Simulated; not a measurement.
# ZrO2 (P2_1/c): the gap up the ladder of methods, part 2 of 2

What gap does each level of theory give for ZrO2 (P2_1/c), and in what time?

Density functionals, hybrids and G0W0, plane waves, PAW. Known limits of the many-body steps: finite bands, screening cutoff and k mesh; no spin-orbit coupling in G0W0.

So far. Step 9 (G0W0@HSE06, 4×4×4 mesh, 358 empty bands, screening to …): Over 23 of 30 irreducible mesh points the G0W0 gap is 5.704 eV, from k = Γ to k = (-0.500, 0.000, 0.000). The HSE06 gap of this run on the mesh is 5.261 eV. The two states that bound the G0W0 gap lie that far apart at the start, so the correction of the gap is 5.704 − 5.261 = +0.443 eV.

In doubt: masses and optical values from hybrid runs of this build are listed as unsure (steps 9, 10), which bears on the screening that GW takes from such a start.

## Step 11: Gap and time by level

Each gap is the least one over the points named; times are wall times on shared hosts, not benchmarks. A G0W0 time includes the run's own self-consistent start. Runs with listed points see these and the mesh alone, so an edge that moves elsewhere is missed. Rows marked * are further runs, not shown as steps, whose inputs differ from the G0W0 step on the same start in the columns given; solver thresholds can differ too.

| level | mesh | files, cutoff | bands summed, screening | points | gap (eV) | valence top | conduction bottom | least direct gap (eV) | time |
| --- | --- | --- | --- | --- | --- | --- | --- | --- | --- |
| LDA | 4×4×4 | soft_1 PAW, 420 eV | - | mesh and listed points | 3.594 | Γ | (-0.500, 0.000, 0.000) | 3.672 | 8.5 s |
| PBE | 4×4×4 | soft_1 PAW, 420 eV | - | mesh and path | 3.712 | Γ | (-0.500, 0.000, 0.000) | 3.788 | 14 s |
| PBE+SOC | 4×4×4 | soft_1 PAW, 420 eV | - | mesh and listed points | 3.712 | Γ | (-0.500, 0.000, 0.000) | 3.788 | 16 s |
| HSE06 | 4×4×4 | soft_1 PAW, 420 eV | - | mesh and listed points | 5.261 | Γ | (-0.500, 0.000, 0.000) | 5.341 | 56 s |
| PBE0 | 4×4×4 | soft_1 PAW, 420 eV | - | mesh and listed points | 6.025 | Γ | (-0.500, 0.000, 0.000) | 6.106 | 50 s |
| DDH-PBE0 | 4×4×4 | soft_1 PAW, 420 eV | - | mesh and listed points | 5.460 | Γ | (-0.500, 0.000, 0.000) | 5.541 | 69 s |
| G0W0@PBE* | 4×4×4 | soft_1 PAW, 420 eV | 174, 54 eV | 25 of 30 irreducible mesh points | 5.284 | Γ | (-0.500, 0.000, 0.000) | 5.371 | 33 s |
| G0W0@PBE* | 4×4×4 | soft_1 PAW, 420 eV | 406, 108 eV | 25 of 30 irreducible mesh points | 5.138 | Γ | (-0.500, 0.000, 0.000) | 5.223 | 78 s |
| G0W0@PBE | 4×4×4 | soft_1 PAW, 420 eV | 819, 180 eV | 25 of 30 irreducible mesh points | 5.204 | Γ | (-0.500, 0.000, 0.000) | 5.286 | 3 min |
| G0W0@PBE* | 2×2×2 | soft_1 PAW, 420 eV | 406, 108 eV | all 8 irreducible mesh points | 5.134 | Γ | (-0.500, 0.000, 0.000) | 5.220 | 17 s |
| G0W0@HSE06 | 4×4×4 | soft_1 PAW, 420 eV | 406, 108 eV | 23 of 30 irreducible mesh points | 5.704 | Γ | (-0.500, 0.000, 0.000) | 5.793 | 3.2 min |
| G0W0@PBE0 | 4×4×4 | soft_1 PAW, 420 eV | 406, 108 eV | 24 of 30 irreducible mesh points | 5.929 | Γ | (-0.500, 0.000, 0.000) | 6.019 | 2.5 min |

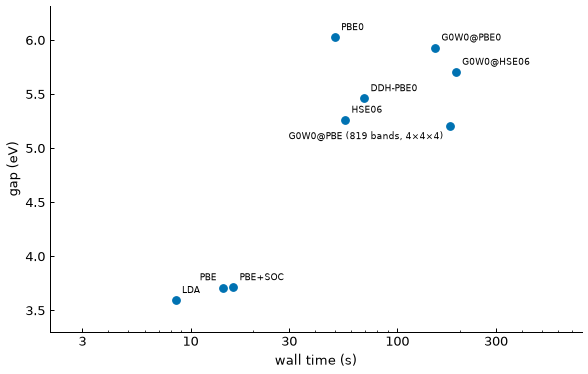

Gap against wall time for the runs shown as steps.

Computed less measured, in eV, for the reports listed at the start; nothing is added to the computed values:

| row | computed (eV) | 4.61 eV (2018) | 4.85 eV (2018) |
| --- | --- | --- | --- |
| LDA, gap | 3.594 | −1.016 | −1.256 |
| PBE, gap | 3.712 | −0.898 | −1.138 |
| PBE+SOC, gap | 3.712 | −0.898 | −1.138 |
| HSE06, gap | 5.261 | +0.651 | +0.411 |
| PBE0, gap | 6.025 | +1.415 | +1.175 |
| DDH-PBE0, gap | 5.460 | +0.850 | +0.610 |
| G0W0@PBE (819 bands, 4×4×4), gap | 5.204 | +0.594 | +0.354 |
| G0W0@HSE06, gap | 5.704 | +1.094 | +0.854 |
| G0W0@PBE0, gap | 5.929 | +1.319 | +1.079 |
| G0W0@PBE (819 bands, 4×4×4), least direct gap | 5.286 | +0.676 | +0.436 |
| G0W0@HSE06, least direct gap | 5.793 | +1.183 | +0.943 |
| G0W0@PBE0, least direct gap | 6.019 | +1.409 | +1.169 |

## Step 12: Outcome

| Property | Result |
| --- | --- |
| LDA, over mesh and listed points | 3.594 eV |
| PBE, over mesh and path | 3.712 eV |
| PBE+SOC, over mesh and listed points | 3.712 eV |
| HSE06, over mesh and listed points | 5.261 eV |
| PBE0, over mesh and listed points | 6.025 eV |
| DDH-PBE0, over mesh and listed points | 5.460 eV |
| G0W0@PBE (819 bands, 4×4×4), over 25 of 30 irreducible mesh points | 5.204 eV |
| G0W0@HSE06, over 23 of 30 irreducible mesh points | 5.704 eV |
| G0W0@PBE0, over 24 of 30 irreducible mesh points | 5.929 eV |
| known limits | finite bands, screening cutoff and k mesh; no spin-orbit coupling in G0W0 |

**Reading.** The rows run from 3.594 eV (LDA) to 6.025 eV (PBE0). They differ in mesh, bands and screening cutoff of G0W0 and the points over which the gap was sought as well as in level, so only pairs that share these are like for like. PBE against LDA: 3.712 − 3.594 = +0.118 eV, with the same mesh, files and cutoff, and both edges at the same k points. PBE+SOC against PBE: 3.712 − 3.712 = +0.000 eV, with the same mesh, set of files (read in its fully relativistic form for the spin-orbit run) and cutoff, and both edges at the same k points. The spin-orbit run sees mesh and listed points alone, so its gap is an upper bound: the coupling can move an edge off these points, and the change over the zone, its sign included where it is small, is not known. HSE06 against PBE: 5.261 − 3.712 = +1.549 eV, with the same mesh, files and cutoff, and both edges at the same k points. PBE0 against HSE06: 6.025 − 5.261 = +0.764 eV, with the same mesh, files and cutoff, and both edges at the same k points. DDH-PBE0 against PBE0: 5.460 − 6.025 = −0.565 eV, with the same mesh, files and cutoff, and both edges at the same k points. G0W0@HSE06 against G0W0@PBE with 406 bands: 5.704 − 5.138 = +0.566 eV, with the same mesh, files and cutoffs, and both edges at the same k points. G0W0@PBE0 against G0W0@HSE06 with 406 bands: 5.929 − 5.704 = +0.225 eV, with the same mesh, files and cutoffs, and both edges at the same k points. The dielectric-dependent hybrid took 0.191 of exact exchange, against 0.25 in PBE0. G0W0@PBE (819 bands, 4×4×4) moves the gap of its own start on the mesh by 5.204 − 3.712 = +1.492 eV, between the same two levels. Both edges that PBE shows over mesh and path lie at k points where levels were corrected. Levels at other points were not corrected, so a lower G0W0 gap elsewhere in the zone is not ruled out. G0W0@HSE06 moves the gap of its own start on the mesh by 5.704 − 5.261 = +0.443 eV, between the same two levels. Both edges that HSE06 shows over mesh and listed points lie at k points where levels were corrected. Levels at other points were not corrected, so a lower G0W0 gap elsewhere in the zone is not ruled out. G0W0@PBE0 moves the gap of its own start on the mesh by 5.929 − 6.025 = −0.096 eV, between the same two levels. Both edges that PBE0 shows over mesh and listed points lie at k points where levels were corrected. Levels at other points were not corrected, so a lower G0W0 gap elsewhere in the zone is not ruled out. What spin-orbit coupling does to the G0W0 levels was not computed, so no sum with the G0W0 gap is formed. Against experiment, G0W0@PBE (819 bands, 4×4×4) at 5.204 eV lies +0.594 eV from 4.61 eV (2018) and +0.354 eV from 4.85 eV (2018). The reports themselves run from 4.61 eV to 4.85 eV. The differences hold parts that these runs do not separate: finite bands, cutoffs and mesh, points of the zone that were not corrected, the start of G0W0, spin-orbit coupling missing from it, static nuclei, no electron-hole attraction, and what each experiment reads as the gap. How much each gives is not known from the steps shown. For G0W0@PBE: from 174 bands and 54 eV to 819 bands and 180 eV the gap moves by 5.204 − 5.284 = −0.080 eV (rung by rung 5.284, 5.138, 5.204 eV); bands and screening cutoff rise together, so their parts are not told apart. The gap turns back along the series (5.284, 5.138, 5.204 eV), so no line is drawn and the limit is not known. The other G0W0 rows are shown at one basis each (406 bands), so their distance from the limit is not known here. With the 2×2×2 mesh in place of the 4×4×4 mesh and all else as in the G0W0@PBE row with 406 bands, the gap differs by 5.134 − 5.138 = −0.004 eV, and that of the start by 3.707 − 3.712 = −0.005 eV. The G0W0 runs are scalar-relativistic. G0W0@PBE runs of this series with other atomic data on the same mesh, not shown as steps, give 5.138 eV (hard PAW, 930 eV, 406 bands, screening to 108 eV; the table's row with the same empty bands and screening cutoff has 5.138 eV); where bands and cutoffs differ too, the part of the files is not isolated.

Wall times in the study that this comes from, which may hold more runs than are used here (ZrO2, 12 atoms), all on 1 × NVIDIA H100 80GB HBM3 (shared by up to 6 runs) with 3 threads of AMD EPYC 7R13 (Zen 3), shared host:

| run | level | k-mesh | cutoff | empty bands | screening cutoff | frequencies | runs | wall time |
| --- | --- | --- | --- | --- | --- | --- | --- | --- |
| SCF and bands | PBE | 4×4×4 | 420 eV | – | – | – | 1 | 14 s |
| G0W0 | PBE | 2×2×2 to 4×4×4 | 420 eV to 930 eV | 126 to 771 | 54 eV to 180 eV | contour deformation; plasmon pole | 7 | 15 s to 3 min each |
| SCF and bands | HSE06 | 4×4×4 | 420 eV | – | – | – | 1 | 56 s |
| SCF and bands | PBE, spin-orbit | 4×4×4 | 420 eV | – | – | – | 1 | 16 s |
| G0W0 | HSE06 | 4×4×4 | 420 eV | 358 | 108 eV | contour deformation | 1 | 3.2 min |
| SCF and optical response | PBE | 4×4×4 | 420 eV | – | – | – | 1 | 55 s |
| dielectric response | PBE | 4×4×4 | 420 eV | – | – | – | 1 | 43 s |
| G0W0 (altered settings) | PBE | 2×2×2 | 420 eV | 319 | 100 eV | contour deformation | 1 | 9.3 s |
| SCF and bands | PBE0 | 4×4×4 | 420 eV | – | – | – | 1 | 50 s |
| SCF and bands | LDA | 4×4×4 | 420 eV | – | – | – | 1 | 8.5 s |
| G0W0 | PBE0 | 4×4×4 | 420 eV | 358 | 108 eV | contour deformation | 1 | 2.5 min |
| SCF and bands | dielectric-dependent PBE0 | 4×4×4 | 420 eV | – | – | – | 1 | 69 s |

[Runs of the session that timed out or met a known fault of the program may be left out.]

[Cells called generated may have been cut or substituted from an entry of the Crystallography Open Database or the Materials Project.]

[Hosts, paths, dates, database ids (printed as entryN), source tags and the programs' standing remarks are cut or masked in the printed files.]

[Where an RPA ε∞ is given, it is that of the G0W0 mesh and is not shown converged in it. Names of k-points follow the symmetry that the program found, which can be lower than the space group named. Band edges on a path are those of the sampled points; other points can move an edge, and change direct to indirect where valleys lie close.]

[Hybrid gaps are those of their k-mesh and are not shown converged in it.]
